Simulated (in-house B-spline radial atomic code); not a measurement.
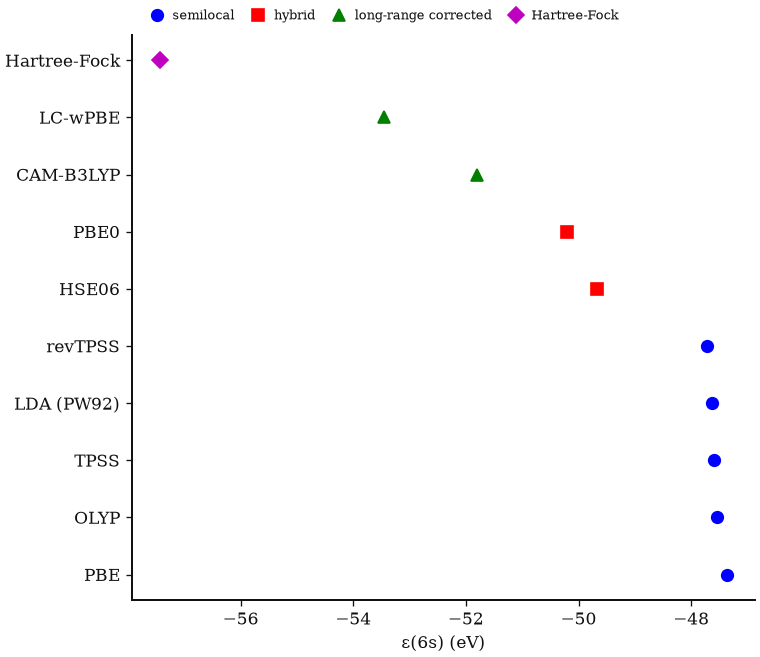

System: Ac⁺ (Z = 89, 88 electrons), configuration [Rn] 7s2. All runs are scalar-relativistic, spin-polarised and spherical, computed with an in-house B-spline radial code (spin-free X2C). Hartree-Fock is the average over the configuration. The plot shows the eigenvalue (eV) of the 6s orbital by 10 methods.

Question: Rank the methods.

Answer: The deepest is Hartree-Fock (−57.4) and the shallowest PBE (−47.4), a spread of 10.1 eV. In order (eV): Hartree-Fock (−57.4), LC-wPBE (−53.4), CAM-B3LYP (−51.8), PBE0 (−50.2), HSE06 (−49.7), revTPSS (−47.7), LDA (PW92) (−47.6), TPSS (−47.6), OLYP (−47.5), PBE (−47.4). On the whole, exact exchange removes self-interaction and deepens occupied levels.

Cost: 10 timed runs behind this needed 0.2 to 3.8 s of wall time each (median 0.35 s), on one thread (processor not recorded).
